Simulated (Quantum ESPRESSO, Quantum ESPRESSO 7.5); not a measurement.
# Tuning the work function of V(110)

Which overlayers raise and which lower the work function of V(110), and does electronegativity predict it?

Main program and level: Quantum ESPRESSO 7.5; plane-wave DFT, PBEsol, GBRV ultrasoft pseudopotentials (geometry by pw.x at PBE, GBRV ultrasoft).

The experiments to compare with:

“Anisotropic work function of elemental crystals” (2019, arxiv:1902.07811) quotes from earlier work for V (polycrystalline sample, no single face): work function, loosely compared (polycrystalline sample, no single face) 4.3 eV.

Report form: the programs' logs are mostly left out.

### Step 1. The starting structure

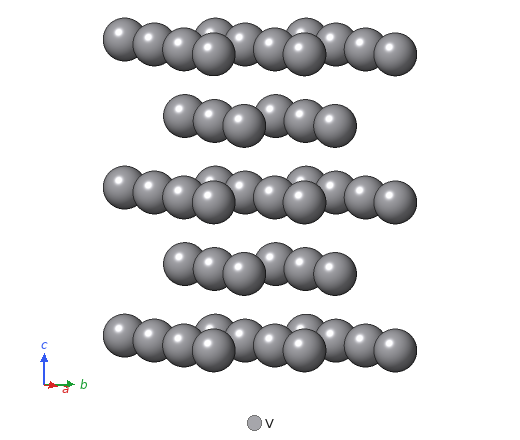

The starting structure, seen from the side, with the c axis up (vanadium grey). 3×2×1 cells are drawn. Some periodic images of atoms are drawn too.

The cell holds 5 atoms: 5 V. Cell: a = 2.615 Å, b = 2.615 Å, c = 24.542 Å, α = 90.0°, β = 90.0°, γ = 70.5°. It derives from V. Vacuum lies along c.

This is the clean slab. Each overlayer is one atom a surface cell, set on the long-bridge site and held there by symmetry.

This run has no spin polarisation, although V can carry a moment. A spin-polarised state was not tried and may lie lower.

### Step 2. Relaxing the ions, clean face, with nosym = False

A first try, with the settings that serve most slabs.

Input file clean.relax.try.in:

```
&control
  prefix = 'clean.relax'
  outdir = './out'
  pseudo_dir = './pseudo'
  nstep = 40
  forc_conv_thr = 0.001
  calculation = 'relax'
/
&system
  ibrav = 0
  nat = 5
  ntyp = 1
  ecutwfc = 40
  ecutrho = 200
  occupations = 'smearing'
  smearing = 'mv'
  degauss = 0.02
/
&electrons
  conv_thr = 1e-07
  mixing_beta = 0.4
  electron_maxstep = 120
  mixing_mode = 'local-TF'
/
&ions
/
ATOMIC_SPECIES
  V   50.9415  v_pbe_v1.4.uspp.F.UPF
CELL_PARAMETERS angstrom
  2.13546247918337 -1.51000000000000 0.00000000000000
  2.13546247918337 1.51000000000000 0.00000000000000
  0.00000000000000 0.00000000000000 24.54184991673349
ATOMIC_POSITIONS crystal
  V   0.000000000000 0.000000000000 0.325973796887 0 0 0
  V   0.500000000000 0.500000000000 0.412986898444 0 0 0
  V   0.000000000000 0.000000000000 0.500000000000 0 0 0
  V   0.500000000000 0.500000000000 0.587013101556
  V   0.000000000000 0.000000000000 0.674026203113
K_POINTS automatic
  12 12 1 0 0 0
```

Run with:

```
OMP_NUM_THREADS=1 mpirun -n 4 pw.x -nk 4 -in clean.relax.try.in > clean.relax.try.out
```

Elapsed: 60 s, on 4 MPI ranks of Arm Neoverse V1, shared host; peak memory 0.56 GiB.

This try failed: “checkallsym (1): some of the original symmetry operations not satisfied”.

The message: “checkallsym (1): some of the original symmetry operations not satisfied”. The slab starts symmetric, and holding atoms on one side alone breaks that symmetry at the first step; without symmetry the check falls away, at the price of more k points.

### Step 3. Relaxation with pw.x, clean face

The run is repeated without symmetry.

The upper layers and the overlayer are relaxed in a plain periodic cell; the small field of the images is left in for this step. Atoms flagged 0 0 0 are held.

clean.relax.in, as its differences from the input of step 2:

```diff
@@ -17,2 +17,3 @@
   degauss = 0.02
+  nosym = .true.
 /
```

Run with:

```
OMP_NUM_THREADS=1 mpirun -n 4 pw.x -nk 4 -in clean.relax.in > clean.relax.out
```

It took 13 min on 4 MPI ranks; peak memory 0.63 GiB.

Step by step:

```csv
step,energy less that of the first step (eV),largest force (eV/Å)
1,0.0000,0.5881
2,-0.0090,0.5492
3,-0.0179,0.5020
4,-0.0290,0.4248
5,-0.0407,0.2907
6,-0.0471,0.2360
7,-0.0481,0.2114
8,-0.0494,0.1941
9,-0.0512,0.1746
10,-0.0538,0.1491
11,-0.0569,0.1133
12,-0.0599,0.0596
13,-0.0611,0.0061
```

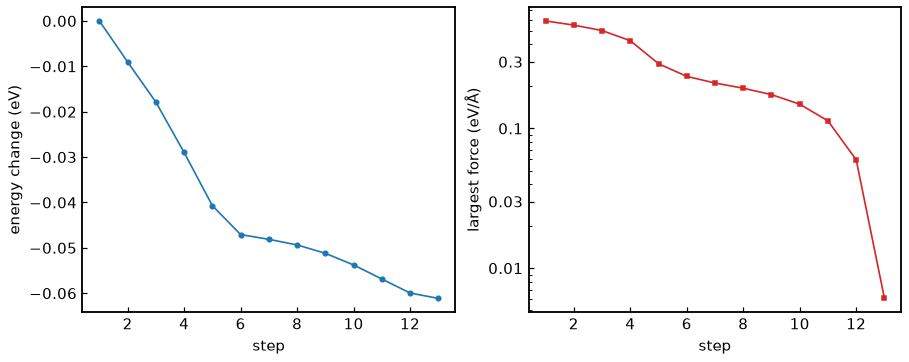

Energy and largest force along the relaxation.

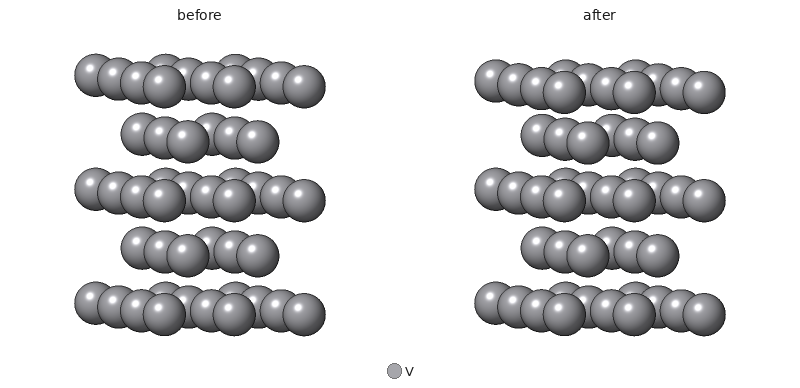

The structure before and after the relaxation, drawn at the same scale.

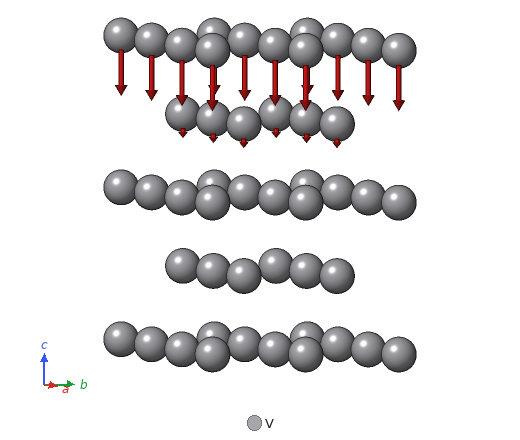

Displacements in the relaxation, exaggerated; the longest in the cell stands for 0.21 Å. 3×2×1 cells are drawn. Some periodic images of atoms are drawn too.

The atoms that moved most (Å):

```csv
atom,dx,dy,dz,length
V5,0.000,0.000,-0.213,0.213
V4,0.000,0.000,-0.045,0.045
```

The relaxation lowers the energy by 12 meV an atom. On the free atoms the largest force ends at 0.006 eV/Å.

Read from the output:

```
free energy  : -9867.1762 eV
Fermi energy : 4.514 eV
```

### Step 4. SCF with pw.x, clean face

Open boundaries by another road: assume_isolated = 'esm' with bc1, the slab centred on z = 0.

Level of this step: plane-wave DFT, PBEsol, GBRV ultrasoft pseudopotentials (Quantum ESPRESSO 7.5).

Input file clean.esm.in:

```
&control
  prefix = 'clean.esm'
  outdir = './out'
  pseudo_dir = './pseudo'
  calculation = 'scf'
  tprnfor = .true.
/
&system
  ibrav = 0
  nat = 5
  ntyp = 1
  ecutwfc = 40
  ecutrho = 200
  occupations = 'smearing'
  smearing = 'mv'
  degauss = 0.02
  assume_isolated = 'esm'
  esm_bc = 'bc1'
/
&electrons
  conv_thr = 1e-07
  mixing_beta = 0.4
  electron_maxstep = 120
  mixing_mode = 'local-TF'
/
ATOMIC_SPECIES
  V   50.9415  v_pbesol_v1.4.uspp.F.UPF
CELL_PARAMETERS angstrom
  2.13546247918337 -1.51000000000000 0.00000000000000
  2.13546247918337 1.51000000000000 0.00000000000000
  0.00000000000000 0.00000000000000 24.54184991673349
ATOMIC_POSITIONS crystal
  V   0.000000000000 0.000000000000 -0.169684134150
  V   0.500000000000 0.500000000000 -0.082671032650
  V   0.000000000000 0.000000000000 0.004342068950
  V   0.499999995300 0.500000032200 0.089528122550
  V   0.000000034900 0.000000092200 0.169684134150
K_POINTS automatic
  12 12 1 0 0 0
```

Run with:

```
OMP_NUM_THREADS=1 mpirun -n 4 pw.x -nk 4 -in clean.esm.in > clean.esm.out
```

The job ended after 2 min (4 MPI ranks; peak memory 0.56 GiB; 8.2 min of CPU time).

Read from the output:

* free energy: -9860.5772 eV
* Fermi energy: -4.859 eV
* vacuum line at the lower end of the cell, over the Fermi level: 4.891 eV
* vacuum line at the upper end of the cell, over the Fermi level: 4.828 eV

The potential energy, planar mean oscillates, so the rows of the table below give means over windows of 2.05 Å about each position, cut where the curve ends. Its maxima inside the range that stand out by 2 % of the span (Å: eV): -3.1: -0.849, -0.9: -0.880, 1.1: -1.23, 3.2: -2.31. Its minima: -4.2: -20.8, -2.0: -20.6, 0.1: -20.5, 2.2: -20.5, 4.2: -20.8.

Electrostatic potential energy of an electron; zero at the Fermi level. The potential energy, planar mean by z; means over each step:

```csv
z (Å),"potential energy, planar mean (eV)"
-11.24,4.89
-9.20,4.89
-7.15,4.76
-5.10,-4.95
-3.05,-9.47
-1.00,-9.40
1.05,-9.93
3.10,-11.4
5.15,-4.26
7.20,4.72
9.25,4.83
11.30,4.83
```

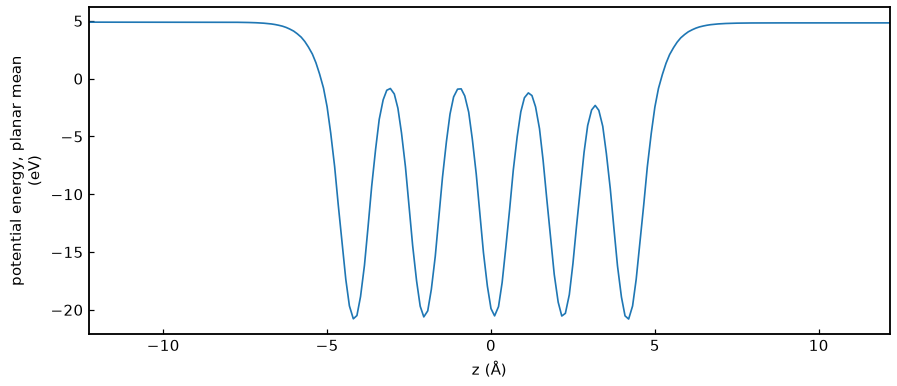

Potential energy, planar mean, plotted against z.

The vacuum levels are read from the outermost 0.7 Å of the cell on either side.

The run needed 34 iterations to bring the estimated error under 1e-07 Ry; the largest force on any atom, held or free, is 0.87 eV/Å.

Inside the slab this potential holds the local part of the pseudopotentials, which can be repulsive at the nuclei; only its value in the vacuum has a meaning of its own.

### Step 5. Projected density of states, clean face

projwfc.x splits the states by atom and orbital; the spilling says how much the atomic basis misses.

Input file clean.pdos.in:

```
&projwfc
  prefix = 'clean.esm'
  outdir = './out'
  filpdos = 'clean.pdos'
  Emin = -12.86
  Emax = -0.859
  DeltaE = 0.1
  ngauss = 0
  degauss = 0.01
/
```

Run with:

```
OMP_NUM_THREADS=1 mpirun -n 4 projwfc.x -in clean.pdos.in > clean.pdos.out
```

Elapsed: 1.6 s, on 4 MPI ranks; peak memory 0.09 GiB.

Numbers from this step:

| Item | Value |
| --- | --- |
| spilling of the projection | 0.0096 |

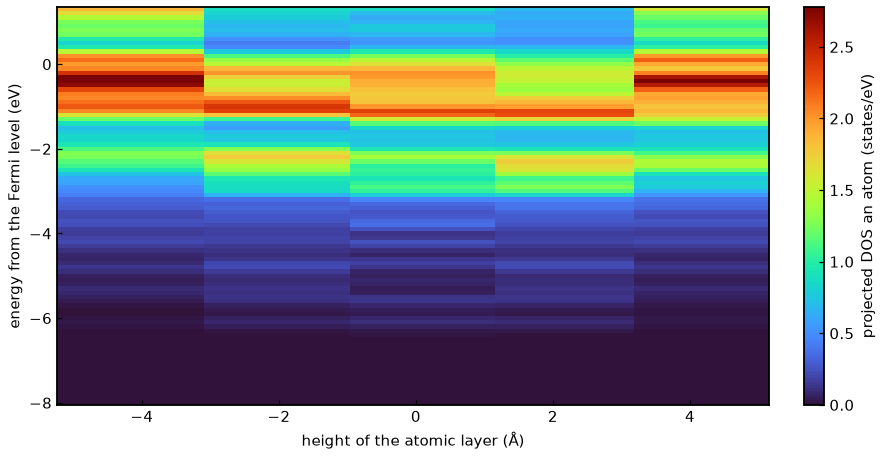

Projected DOS an atom over height of the atomic layer and energy from the Fermi level. Columns are the atomic layers from the bottom up.

The atomic orbitals miss 1.0 % of the occupied states; for empty states the projections can miss much more.

### Step 6. Relaxing the ions, Li overlayer

Level of this step: plane-wave DFT, PBE, GBRV ultrasoft pseudopotentials (Quantum ESPRESSO 7.5).

System of this step: V(110), 5 layers, one monolayer of Li on longbridge sites. The cell holds 6 atoms: 5 V and 1 Li. Its edges and angles: a = 2.615 Å, b = 2.615 Å, c = 27.542 Å, α = 90.0°, β = 90.0°, γ = 70.5°. It derives from V. Vacuum lies along c.

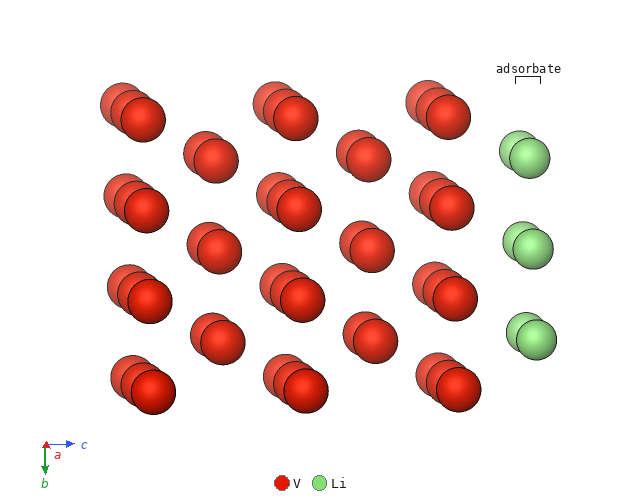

The cell of this step (vanadium red, lithium green). 2×3×1 cells are drawn. Some periodic images of atoms are drawn too.

Input file Li.relax.in:

```
&control
  prefix = 'Li.relax'
  outdir = './out'
  pseudo_dir = './pseudo'
  nstep = 40
  forc_conv_thr = 0.001
  calculation = 'relax'
/
&system
  ibrav = 0
  nat = 6
  ntyp = 2
  ecutwfc = 40
  ecutrho = 200
  occupations = 'smearing'
  smearing = 'mv'
  degauss = 0.02
/
&electrons
  conv_thr = 1e-07
  mixing_beta = 0.4
  electron_maxstep = 120
  mixing_mode = 'local-TF'
/
&ions
/
ATOMIC_SPECIES
  V   50.9415  v_pbe_v1.4.uspp.F.UPF
  Li  6.9400  li_pbe_v1.4.uspp.F.UPF
CELL_PARAMETERS angstrom
  2.13546247918337 -1.51000000000000 0.00000000000000
  2.13546247918337 1.51000000000000 0.00000000000000
  0.00000000000000 0.00000000000000 27.54184991673349
ATOMIC_POSITIONS crystal
  V   0.000000000000 0.000000000000 0.301359568260 0 0 0
  V   0.500000000000 0.500000000000 0.378894755099 0 0 0
  V   0.000000000000 0.000000000000 0.456429941938 0 0 0
  V   0.500000000000 0.500000000000 0.533965128777
  V   0.000000000000 0.000000000000 0.611500315616
  Li  0.500000000000 0.500000000000 0.697544286015
K_POINTS automatic
  12 12 1 0 0 0
```

Run with:

```
OMP_NUM_THREADS=1 mpirun -n 4 pw.x -nk 4 -in Li.relax.in > Li.relax.out
```

It took 17 min on 4 MPI ranks; peak memory 0.66 GiB.

The steps of the relaxation:

```csv
step,energy less that of the first step (eV),largest force (eV/Å)
1,0.0000,0.4012
2,-0.0038,0.3708
3,-0.0075,0.3370
4,-0.0124,0.2834
5,-0.0179,0.1975
6,-0.0222,0.1205
7,-0.0231,0.1302
8,-0.0245,0.1510
9,-0.0266,0.1625
10,-0.0298,0.1565
11,-0.0340,0.1211
12,-0.0380,0.0970
13,-0.0388,0.0560
14,-0.0390,0.0465
15,-0.0392,0.0508
16,-0.0394,0.0484
17,-0.0396,0.0367
18,-0.0397,0.0236
```

The atoms that moved most (Å):

```csv
atom,dx,dy,dz,length
V5,0.000,0.000,-0.185,0.185
Li6,0.000,0.000,-0.182,0.182
V4,0.000,0.000,-0.048,0.048
```

The relaxation lowers the energy by 7 meV an atom. On the free atoms the largest force ends at 0.024 eV/Å.

Numbers from this step:

```
free energy  : -10064.3399 eV
Fermi energy : 4.339 eV
```

### Step 7. SCF with pw.x, Li overlayer, with startingpot = atomic

Level of this step: plane-wave DFT, PBEsol, GBRV ultrasoft pseudopotentials (Quantum ESPRESSO 7.5).

Input file Li.esm.try.in:

```
&control
  prefix = 'Li.esm'
  outdir = './out'
  pseudo_dir = './pseudo'
  calculation = 'scf'
  tprnfor = .true.
/
&system
  ibrav = 0
  nat = 6
  ntyp = 2
  ecutwfc = 40
  ecutrho = 200
  occupations = 'smearing'
  smearing = 'mv'
  degauss = 0.02
  assume_isolated = 'esm'
  esm_bc = 'bc1'
/
&electrons
  conv_thr = 1e-07
  mixing_beta = 0.4
  electron_maxstep = 120
  mixing_mode = 'local-TF'
/
ATOMIC_SPECIES
  V   50.9415  v_pbesol_v1.4.uspp.F.UPF
  Li  6.9400  li_pbesol_v1.4.uspp.F.UPF
CELL_PARAMETERS angstrom
  2.13546247918337 -1.51000000000000 0.00000000000000
  2.13546247918337 1.51000000000000 0.00000000000000
  0.00000000000000 0.00000000000000 27.54184991673349
ATOMIC_POSITIONS crystal
  V   0.000000000000 0.000000000000 -0.194787875350
  V   0.500000000000 0.500000000000 -0.117252688550
  V   0.000000000000 0.000000000000 -0.039717501750
  V   0.500000000000 0.500000000000 0.036065283150
  V   0.000000000000 0.000000000000 0.108635306650
  Li  0.500000000000 0.500000000000 0.194787875350
K_POINTS automatic
  12 12 1 0 0 0
```

Run with:

```
OMP_NUM_THREADS=1 mpirun -n 4 pw.x -nk 4 -in Li.esm.try.in > Li.esm.try.out
```

Run time: 22 min. Hardware: 4 MPI ranks; peak memory 0.64 GiB.

The run ended without convergence. The estimated SCF accuracy went from 3.94e+03 Ry in the first cycle kept to 12.1 Ry at best and 31 Ry in the last.

From atomic densities this run did not converge under open boundaries; a start from the density of a periodic run is one way round.

### Step 8. SCF with pw.x, Li overlayer

A plain periodic run, loosely converged, makes a sound starting density. Its levels are not used.

Li.esm.pre.in, as its differences from the input of step 7:

```diff
@@ -1,3 +1,3 @@
 &control
-  prefix = 'Li.esm'
+  prefix = 'Li.esm.pre'
   outdir = './out'
@@ -16,7 +16,5 @@
   degauss = 0.02
-  assume_isolated = 'esm'
-  esm_bc = 'bc1'
 /
 &electrons
-  conv_thr = 1e-07
+  conv_thr = 1e-05
   mixing_beta = 0.4
```

Run with:

```
OMP_NUM_THREADS=1 mpirun -n 4 pw.x -nk 4 -in Li.esm.pre.in > Li.esm.pre.out
```

The job ended after 95 s (4 MPI ranks; peak memory 0.63 GiB; 6.3 min of CPU time).

Read from the output:

```
free energy  : -10056.3981 eV
Fermi energy : 4.242 eV
```

### Step 9. Ground state, Li overlayer

The run with open boundaries is repeated, now from the density of the periodic run.

Li.esm.in, as its differences from the input of step 8:

```diff
@@ -1,3 +1,3 @@
 &control
-  prefix = 'Li.esm.pre'
+  prefix = 'Li.esm'
   outdir = './out'
@@ -16,5 +16,7 @@
   degauss = 0.02
+  assume_isolated = 'esm'
+  esm_bc = 'bc1'
 /
 &electrons
-  conv_thr = 1e-05
+  conv_thr = 1e-07
   mixing_beta = 0.4
@@ -22,2 +24,3 @@
   mixing_mode = 'local-TF'
+  startingpot = 'file'
 /
```

Run with:

```
cp -r out/Li.esm.pre.save out/Li.esm.save
OMP_NUM_THREADS=1 mpirun -n 4 pw.x -nk 4 -in Li.esm.in > Li.esm.out
```

Run time: 2.4 min. Hardware: 4 MPI ranks; peak memory 0.52 GiB; 9.7 min of CPU time.

This step gave:

* free energy: -10056.3964 eV
* Fermi energy: -4.353 eV
* vacuum line at the lower end of the cell, over the Fermi level: 4.904 eV
* vacuum line at the upper end of the cell, over the Fermi level: 3.802 eV

The potential energy, planar mean oscillates, so the rows of the table below give means over windows of 2.12 Å about each position, cut where the curve ends. Its maxima inside the range that stand out by 2 % of the span (Å: eV): -4.2: -0.882, -2.2: -0.828, 0.0: -1.31, 1.9: -2.12, 4.4: 1.34. Its minima: -5.4: -20.8, -3.2: -20.6, -1.1: -20.4, 1.0: -20.5, 3.0: -20.7, 5.4: -4.24.

Electrostatic potential energy of an electron; zero at the Fermi level. Table of potential energy, planar mean by z; means over each step:

```csv
z (Å),"potential energy, planar mean (eV)"
-12.71,4.90
-10.59,4.90
-8.47,4.80
-6.35,-4.41
-4.23,-9.82
-2.11,-9.78
0.01,-10.3
2.13,-11.3
4.25,-3.56
6.37,0.0917
8.49,3.69
10.61,3.80
12.73,3.80
```

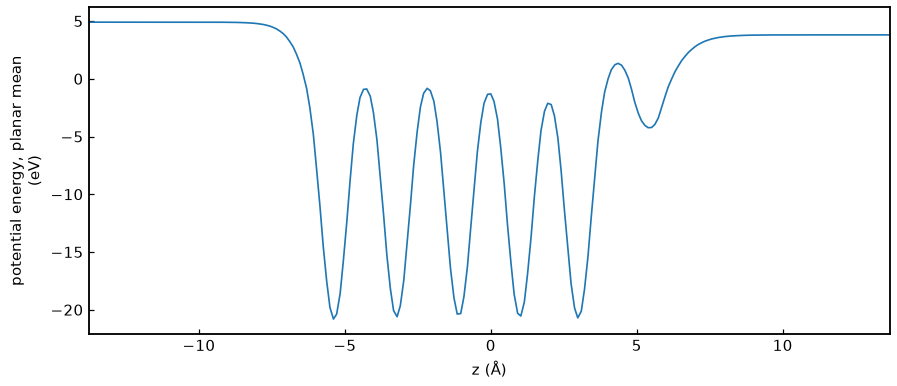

Potential energy, planar mean against z.

The covered face stands at 3.80 eV against 4.83 eV when clean.

Inside the slab this potential holds the local part of the pseudopotentials, which can be repulsive at the nuclei; only its value in the vacuum has a meaning of its own.

### Step 10. Projections on atomic orbitals, Li overlayer

Input file Li.pdos.in:

```
&projwfc
  prefix = 'Li.esm'
  outdir = './out'
  filpdos = 'Li.pdos'
  Emin = -12.353
  Emax = -0.353
  DeltaE = 0.1
  ngauss = 0
  degauss = 0.01
/
```

Run with:

```
OMP_NUM_THREADS=1 mpirun -n 4 projwfc.x -in Li.pdos.in > Li.pdos.out
```

Run time: 1.9 s. Hardware: 4 MPI ranks; peak memory 0.09 GiB.

Numbers from this step:

```
spilling of the projection : 0.0087
```

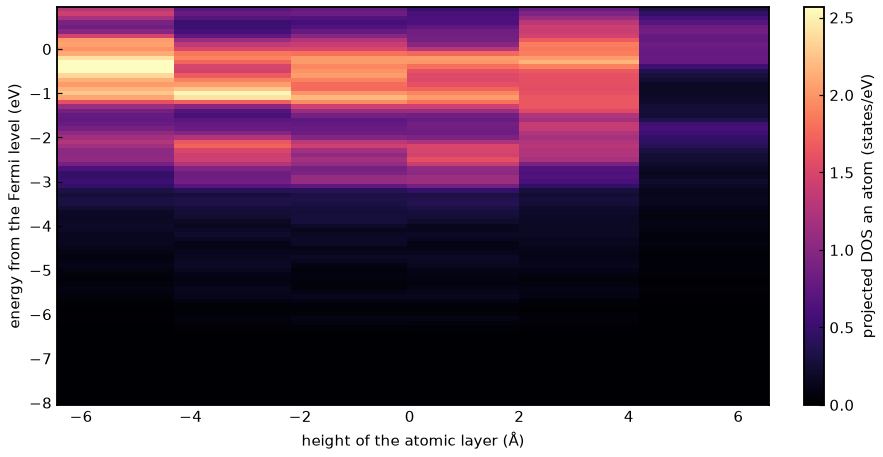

Projected DOS an atom over height of the atomic layer and energy from the Fermi level. Columns are the atomic layers from the bottom up.

The atomic orbitals miss 0.9 % of the occupied states; for empty states the projections can miss much more.

(Part 1 of 3 ends here.)

[Logs are printed without paths, hosts, clocks, repeated set-up lines and the standing remarks that a program may print on its own settings, such as how far it seeks lower states.]

[Hosts, paths, dates, database ids (printed as entryN), source tags and the programs' standing remarks are cut or masked in the printed files.]

[Maps of the electrostatic potential energy from the unnamed code leave out the sawtooth potential of an applied field or a dipole correction, so their vacuum need not be flat; planar profiles and work functions include it.]
